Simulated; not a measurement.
## Geometry relaxation, with input and output: C₂H₁₀OSi (part 1 of 2)

C₂H₁₀OSi, computed with RKS PBE0-D4/def2-TZVP.

The geometry is a transition state displaced along its imaginary mode. The reaction was set up to form Si1–H8 and C2–H7 and to break Si1–C2 and H7–H8 (atoms counted from 1 in the order of the input); sticks are drawn by distance alone. Figures and captions count atoms from 1; the log counts them from 0 in places.

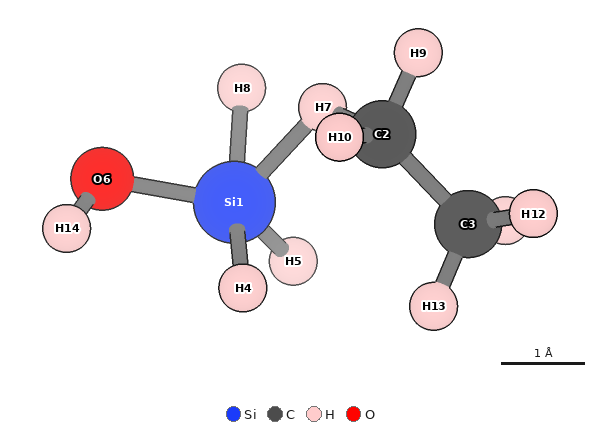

The input geometry (ball-and-stick view, seen at a tilt; atoms are numbered from 1 in the order of the input).

Input:
```yaml
crystal:
  periodic: [false, false, false]
  atoms:
    - {symbol: Si, position_ang: [-0.639203, 0.511581, 1.029245]}
    - {symbol: C, position_ang: [0.696077, -0.728512, -0.370615]}
    - {symbol: C, position_ang: [0.749300, 0.114455, -1.637784]}
    - {symbol: H, position_ang: [-1.666312, 0.139103, -0.104833]}
    - {symbol: H, position_ang: [-0.233935, 1.868025, 0.602810]}
    - {symbol: O, position_ang: [-1.601966, 0.049727, 2.281712]}
    - {symbol: H, position_ang: [0.690305, -0.355128, 0.667584]}
    - {symbol: H, position_ang: [0.564787, 0.301968, 1.987095]}
    - {symbol: H, position_ang: [1.663760, -1.173661, -0.139059]}
    - {symbol: H, position_ang: [-0.025457, -1.553877, -0.431271]}
    - {symbol: H, position_ang: [1.437250, 0.948773, -1.512866]}
    - {symbol: H, position_ang: [1.100864, -0.489027, -2.479817]}
    - {symbol: H, position_ang: [-0.231695, 0.521234, -1.910463]}
    - {symbol: H, position_ang: [-2.503777, -0.154560, 2.018064]}
basis:
  gaussian: {orbitals: def2-TZVP}
hamiltonian: {xc: pbe0, dispersion: d4}
relax: {f_tol: 0.005, max_steps: 200}
```

Machine: 8 threads of AMD EPYC, 31 GiB of memory available, shared host.

Command:
```bash
dft run in.yaml --threads 8 --pin off --events-out ev --progress --plain --max-ram 19148MiB
```

Output:
```
Functional definition: PBE0
  name "PBE0"
  cite "Adamo & Barone, J. Chem. Phys. 110, 6158 (1999) doi:10.1063/1.478522"
  cite "Perdew, Burke & Ernzerhof, Phys. Rev. Lett. 77, 3865 (1996) doi:10.1103/PhysRevLett.77.3865"
  parent pbe
  parameter a = 0.25
  parameter kappa = 0.804
  parameter beta = 0.06672455060314922
  exchange = (1 - a)*pbe_x(kappa = kappa, mu = beta*pi^2/3) + a*exact_x
  correlation = pbe_c(beta = beta)
1219 factors; their error is unknown
mean field evaluation 1: about -12143.8946 eV, gradient 7.2e1 eV
mean field evaluation 2: about -12133.0940 eV, gradient 1.0e2 eV
mean field evaluation 4: about -12153.8073 eV, gradient 5.3e0 eV
mean field evaluation 8: about -12153.8681 eV, gradient 4.8e-2 eV
mean field evaluation 16: about -12153.8911 eV, gradient 4.7e-5 eV
mean field -12153.89113755 eV, -446.6472611015 hartree, gradient 4.7e-5 eV, S^2 0.000000; 0 other end points of the search recorded, 0 dependent functions left out
the calculation of the forces begins
reference -12153.89116977 eV, -446.6472622858 hartree; 22, 22 occupied and 168, 168 virtual orbitals, 1219 factors
relax step   1: F+E_penalty+E_count = -12154.09795084 eV  Δ(F+E_penalty+E_count) = +0.000e0 eV  max|allowed force component| = 1.591e0 eV/Å  Δτ_max = 0.0000 Å  (27 SCF iters, accepted)
these checks for a lower state are left out or cut short: starts, cluster_reference, orbital_swaps, neighbouring_geometries, increment
1219 factors; their error is unknown
mean field -12154.51706485 eV, -446.6702635057 hartree, gradient 7.9e-6 eV, S^2 0.000000; 0 other end points of the search recorded, 0 dependent functions left out
[... from here on the field's lines of each further geometry are left out, up to the last ...]
relax step   2: F+E_penalty+E_count = -12154.71862186 eV  Δ(F+E_penalty+E_count) = -6.207e-1 eV  max|allowed force component| = 1.402e0 eV/Å  Δτ_max = 0.1936 Å  (30 SCF iters, accepted)
relax step   3: F+E_penalty+E_count = -12155.35787943 eV  Δ(F+E_penalty+E_count) = -6.393e-1 eV  max|allowed force component| = 1.377e0 eV/Å  Δτ_max = 0.1949 Å  (30 SCF iters, accepted)
relax step   4: F+E_penalty+E_count = -12155.87278916 eV  Δ(F+E_penalty+E_count) = -5.149e-1 eV  max|allowed force component| = 1.017e0 eV/Å  Δτ_max = 0.1949 Å  (29 SCF iters, accepted)
relax step   5: F+E_penalty+E_count = -12156.22939644 eV  Δ(F+E_penalty+E_count) = -3.566e-1 eV  max|allowed force component| = 5.792e-1 eV/Å  Δτ_max = 0.1949 Å  (29 SCF iters, accepted)
relax step   6: F+E_penalty+E_count = -12156.41099577 eV  Δ(F+E_penalty+E_count) = -1.816e-1 eV  max|allowed force component| = 3.586e-1 eV/Å  Δτ_max = 0.1940 Å  (30 SCF iters, accepted)
relax step   7: F+E_penalty+E_count = -12156.47174178 eV  Δ(F+E_penalty+E_count) = -6.075e-2 eV  max|allowed force component| = 2.130e-1 eV/Å  Δτ_max = 0.2000 Å  (29 SCF iters, accepted)
relax step   8: F+E_penalty+E_count = -12156.49270759 eV  Δ(F+E_penalty+E_count) = -2.097e-2 eV  max|allowed force component| = 1.665e-1 eV/Å  Δτ_max = 0.1999 Å  (29 SCF iters, accepted)
relax step   9: F+E_penalty+E_count = -12156.50707143 eV  Δ(F+E_penalty+E_count) = -1.436e-2 eV  max|allowed force component| = 7.608e-2 eV/Å  Δτ_max = 0.1995 Å  (30 SCF iters, accepted)
relax step  10: F+E_penalty+E_count = -12156.51373536 eV  Δ(F+E_penalty+E_count) = -6.664e-3 eV  max|allowed force component| = 8.701e-2 eV/Å  Δτ_max = 0.1679 Å  (29 SCF iters, accepted)
relax step  11: F+E_penalty+E_count = -12156.50687593 eV  Δ(F+E_penalty+E_count) = +6.859e-3 eV  max|allowed force component| = 8.949e-1 eV/Å  Δτ_max = 0.1114 Å  (29 SCF iters, rejected (line search))
relax step  12: F+E_penalty+E_count = -12156.51566970 eV  Δ(F+E_penalty+E_count) = -1.934e-3 eV  max|allowed force component| = 6.801e-2 eV/Å  Δτ_max = 0.0557 Å  (29 SCF iters, accepted)
relax step  13: F+E_penalty+E_count = -12156.51642946 eV  Δ(F+E_penalty+E_count) = -7.598e-4 eV  max|allowed force component| = 1.136e-1 eV/Å  Δτ_max = 0.0750 Å  (28 SCF iters, accepted)
relax step  14: F+E_penalty+E_count = -12156.51709474 eV  Δ(F+E_penalty+E_count) = -6.653e-4 eV  max|allowed force component| = 7.635e-2 eV/Å  Δτ_max = 0.0268 Å  (29 SCF iters, accepted)
relax step  15: F+E_penalty+E_count = -12156.51798737 eV  Δ(F+E_penalty+E_count) = -8.926e-4 eV  max|allowed force component| = 2.453e-2 eV/Å  Δτ_max = 0.0654 Å  (29 SCF iters, accepted)
relax step  16: F+E_penalty+E_count = -12156.51852406 eV  Δ(F+E_penalty+E_count) = -5.367e-4 eV  max|allowed force component| = 9.525e-2 eV/Å  Δτ_max = 0.1243 Å  (28 SCF iters, accepted)
relax step  17: F+E_penalty+E_count = -12156.51918983 eV  Δ(F+E_penalty+E_count) = -6.658e-4 eV  max|allowed force component| = 5.700e-2 eV/Å  Δτ_max = 0.0200 Å  (29 SCF iters, accepted)
relax step  18: F+E_penalty+E_count = -12156.52114455 eV  Δ(F+E_penalty+E_count) = -1.955e-3 eV  max|allowed force component| = 5.517e-2 eV/Å  Δτ_max = 0.1363 Å  (28 SCF iters, accepted)
relax step  19: F+E_penalty+E_count = -12156.52201370 eV  Δ(F+E_penalty+E_count) = -8.692e-4 eV  max|allowed force component| = 6.257e-2 eV/Å  Δτ_max = 0.0745 Å  (29 SCF iters, accepted)
relax step  20: F+E_penalty+E_count = -12156.52287926 eV  Δ(F+E_penalty+E_count) = -8.656e-4 eV  max|allowed force component| = 4.397e-2 eV/Å  Δτ_max = 0.0543 Å  (28 SCF iters, accepted)
relax step  21: F+E_penalty+E_count = -12156.52373404 eV  Δ(F+E_penalty+E_count) = -8.548e-4 eV  max|allowed force component| = 4.822e-2 eV/Å  Δτ_max = 0.0900 Å  (28 SCF iters, accepted)
relax step  22: F+E_penalty+E_count = -12156.52413462 eV  Δ(F+E_penalty+E_count) = -4.006e-4 eV  max|allowed force component| = 7.087e-2 eV/Å  Δτ_max = 0.0722 Å  (28 SCF iters, accepted)
relax step  23: F+E_penalty+E_count = -12156.52454866 eV  Δ(F+E_penalty+E_count) = -4.140e-4 eV  max|allowed force component| = 6.976e-2 eV/Å  Δτ_max = 0.0461 Å  (28 SCF iters, accepted)
relax step  24: F+E_penalty+E_count = -12156.52498118 eV  Δ(F+E_penalty+E_count) = -4.325e-4 eV  max|allowed force component| = 4.499e-2 eV/Å  Δτ_max = 0.0561 Å  (29 SCF iters, accepted)
relax step  25: F+E_penalty+E_count = -12156.52526611 eV  Δ(F+E_penalty+E_count) = -2.849e-4 eV  max|allowed force component| = 3.160e-2 eV/Å  Δτ_max = 0.0427 Å  (29 SCF iters, accepted)
relax step  26: F+E_penalty+E_count = -12156.52543437 eV  Δ(F+E_penalty+E_count) = -1.683e-4 eV  max|allowed force component| = 2.705e-2 eV/Å  Δτ_max = 0.0381 Å  (29 SCF iters, accepted)
relax step  27: F+E_penalty+E_count = -12156.52552869 eV  Δ(F+E_penalty+E_count) = -9.431e-5 eV  max|allowed force component| = 2.220e-2 eV/Å  Δτ_max = 0.0313 Å  (29 SCF iters, accepted)
relax step  28: F+E_penalty+E_count = -12156.52558603 eV  Δ(F+E_penalty+E_count) = -5.735e-5 eV  max|allowed force component| = 1.723e-2 eV/Å  Δτ_max = 0.0234 Å  (29 SCF iters, accepted)
relax step  29: F+E_penalty+E_count = -12156.52561113 eV  Δ(F+E_penalty+E_count) = -2.509e-5 eV  max|allowed force component| = 1.600e-2 eV/Å  Δτ_max = 0.0230 Å  (29 SCF iters, accepted)
relax step  30: F+E_penalty+E_count = -12156.52562867 eV  Δ(F+E_penalty+E_count) = -1.754e-5 eV  max|allowed force component| = 1.014e-2 eV/Å  Δτ_max = 0.0020 Å  (31 SCF iters, accepted)
relax step  31: F+E_penalty+E_count = -12156.52563298 eV  Δ(F+E_penalty+E_count) = -4.314e-6 eV  max|allowed force component| = 6.201e-3 eV/Å  Δτ_max = 0.0023 Å  (30 SCF iters, accepted)
the calculation of the forces begins
reference -12156.36010996 eV, -446.7379941641 hartree; 22, 22 occupied and 168, 168 virtual orbitals, 1219 factors
relax step  32: F+E_penalty+E_count = -12156.52563668 eV  Δ(F+E_penalty+E_count) = -3.699e-6 eV  max|allowed force component| = 1.231e-3 eV/Å  Δτ_max = 0.0031 Å  (31 SCF iters, accepted)
1219 factors; their error is unknown
mean field evaluation 256: about -12156.3601 eV, gradient 2.6e-4 eV
```

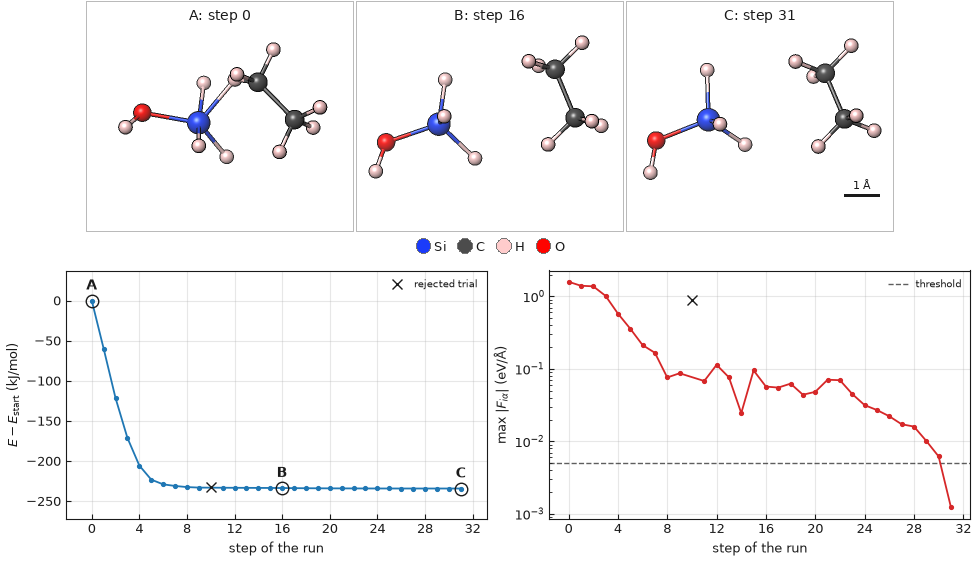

Frames of the relaxation (ball-and-stick view, seen at a tilt) above the curves, on which the letters mark them (the first geometry is step 0 here and step 1 in the log).

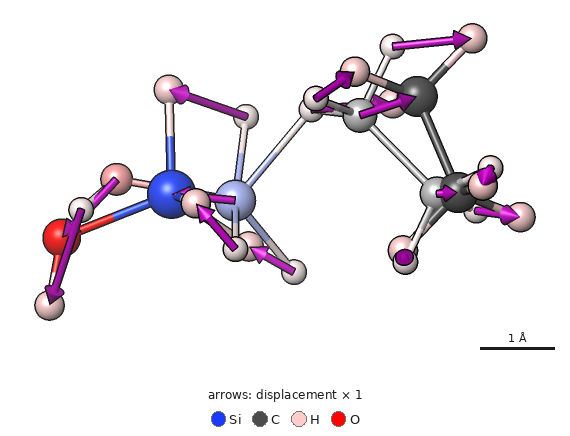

Start (faint) and end (solid) with the displacements as pink arrows, at true length (ball-and-stick view, seen at a tilt). The two geometries are laid on each other by the best rigid fit. After 31 geometry steps the energy has fallen by 234.2 kJ/mol. Largest force component: 1.6 eV/Å at the start, 0.0012 eV/Å at the end. The line search rejected the trial step at point 10 (counted from 0) and went back. H14 moves most after the best rigid fit: 1.55 Å. Largest moves by element: H 1.55 Å, O 1.11 Å, Si 0.88 Å, C 0.84 Å. Distances before and after: Si1–H7 1.628 → 3.281 Å, Si1–H4 1.575 → 1.489 Å, Si1–H8 1.553 → 1.480 Å, Si1–H5 1.479 → 1.489 Å. Bonds break: Si1–H7 (1.63 → 3.28 Å). Among the angles that change: H4–Si1–H8 156.6° → 110.0°, H7–C2–H9 86.7° → 107.3°, O6–Si1–H8 86.9° → 105.8°. (Atoms are counted from 1 in the order of the input.)

```
mean field -12156.36007347 eV, -446.7379928231 hartree, gradient 2.0e-5 eV, S^2 0.000000; 1 other end points of the search recorded, 0 dependent functions left out
the calculation of the forces begins
reference -12156.36010996 eV, -446.7379941641 hartree; 22, 22 occupied and 168, 168 virtual orbitals, 1219 factors
Total energy: -12156.52567317 eV, -446.7440784999 hartree
Atom 0 at    -1.221307     0.294390     1.612069 Å, force    -0.000494    -0.000021    -0.000442 eV/Å
Atom 1 at     1.432951    -0.744061    -0.725003 Å, force    -0.000145    -0.000246    -0.000487 eV/Å
Atom 2 at     0.886965     0.037861    -1.906335 Å, force    -0.000004     0.000268     0.000136 eV/Å
Atom 3 at    -1.779937    -0.444580     0.446446 Å, force    -0.000185    -0.000690    -0.000261 eV/Å
Atom 4 at    -0.464034     1.465551     1.090847 Å, force     0.001009     0.000844     0.000036 eV/Å
Atom 5 at    -2.407212     0.758476     2.658458 Å, force     0.000422    -0.000190    -0.000405 eV/Å
Atom 6 at     1.672320    -0.085231     0.113701 Å, force     0.000323     0.000852     0.001231 eV/Å
Atom 7 at    -0.320792    -0.587723     2.387578 Å, force     0.000450    -0.000336     0.000396 eV/Å
Atom 8 at     2.348301    -1.279442    -0.988068 Å, force     0.000712    -0.000607    -0.000057 eV/Å
Atom 9 at     0.713323    -1.486538    -0.370568 Å, force    -0.000451    -0.000757     0.000359 eV/Å
Atom 10 at     1.608018     0.777849    -2.261548 Å, force     0.000354     0.000625    -0.000296 eV/Å
Atom 11 at     0.651058    -0.621109    -2.745234 Å, force    -0.000307    -0.000747    -0.000980 eV/Å
Atom 12 at    -0.028468     0.572553    -1.641730 Å, force    -0.000522     0.000566     0.000092 eV/Å
Atom 13 at    -3.091188     1.342104     2.329189 Å, force    -0.001162     0.000439     0.000679 eV/Å
Dipole moment:    -0.124735     0.152684    -0.196552 e Å
```

Trajectory as extended XYZ (Å, eV, eV/Å), 16 of the 32 frames kept, from step=1 to step=32:
```
14
Properties=species:S:1:pos:R:3:forces:R:3 step=1 energy=-12154.09795
Si   -0.6392    0.5116    1.0292   -1.1478   0.6004   0.9379
C     0.6961   -0.7285   -0.3706    0.1870  -1.4367  -1.5907
C     0.7493    0.1145   -1.6378   -0.0574   0.0954   0.3008
H    -1.6663    0.1391   -0.1048    0.7944   0.0216   0.5281
H    -0.2339    1.8680    0.6028   -0.1279   0.3152  -0.1258
O    -1.6020    0.0497    2.2817   -0.7264   0.1103   0.2782
H     0.6903   -0.3551    0.6676    0.5609   0.3413  -0.1257
H     0.5648    0.3020    1.9871   -0.2400   0.1159  -0.0055
H     1.6638   -1.1737   -0.1391    0.4430  -0.3337  -0.4085
H    -0.0255   -1.5539   -0.4313    0.2219   0.1380  -0.0681
H     1.4372    0.9488   -1.5129    0.0575   0.0844  -0.0497
H     1.1009   -0.4890   -2.4798   -0.0122  -0.0218   0.1230
H    -0.2317    0.5212   -1.9105    0.1119  -0.0963   0.1591
H    -2.5038   -0.1546    2.0181   -0.0649   0.0660   0.0469
14
Properties=species:S:1:pos:R:3:forces:R:3 step=3 energy=-12155.35788
Si   -0.6961    0.5760    1.2380   -1.3772   0.5100   0.8868
C     0.8479   -0.8605   -0.5064    1.1478   0.0232   0.8051
C     0.7682    0.0982   -1.6759   -0.0280  -0.2130  -0.0205
H    -1.4248    0.0123    0.0451    0.4019  -0.2568   0.2430
H    -0.3878    1.9478    0.6984   -0.1632  -0.0074   0.2594
O    -1.8585    0.2436    2.4014   -0.1973   0.3897  -0.3725
H     0.8081   -0.3765    0.5187    0.2518  -0.5106  -1.2257
H     0.4588    0.3456    2.1681   -0.0172  -0.2970  -0.3617
H     1.8490   -1.3338   -0.4231   -0.3906   0.1026  -0.3231
H     0.0958   -1.6472   -0.5352    0.0020   0.0096  -0.0133
H     1.4379    0.9519   -1.5534    0.0063  -0.0494   0.0013
H     1.0673   -0.4432   -2.5775   -0.0782   0.1636  -0.0883
H    -0.2494    0.4788   -1.8228    0.1565  -0.0539   0.0219
H    -2.7163    0.0070    2.0244    0.2854   0.1894   0.1876
```

Cost: the PBE0-D4/def2-TZVP run behind this (14 atoms in its input) took 40 s of wall time on 8 threads of AMD EPYC 7R43. The machine was shared, so the time is rough. The program was a development build.
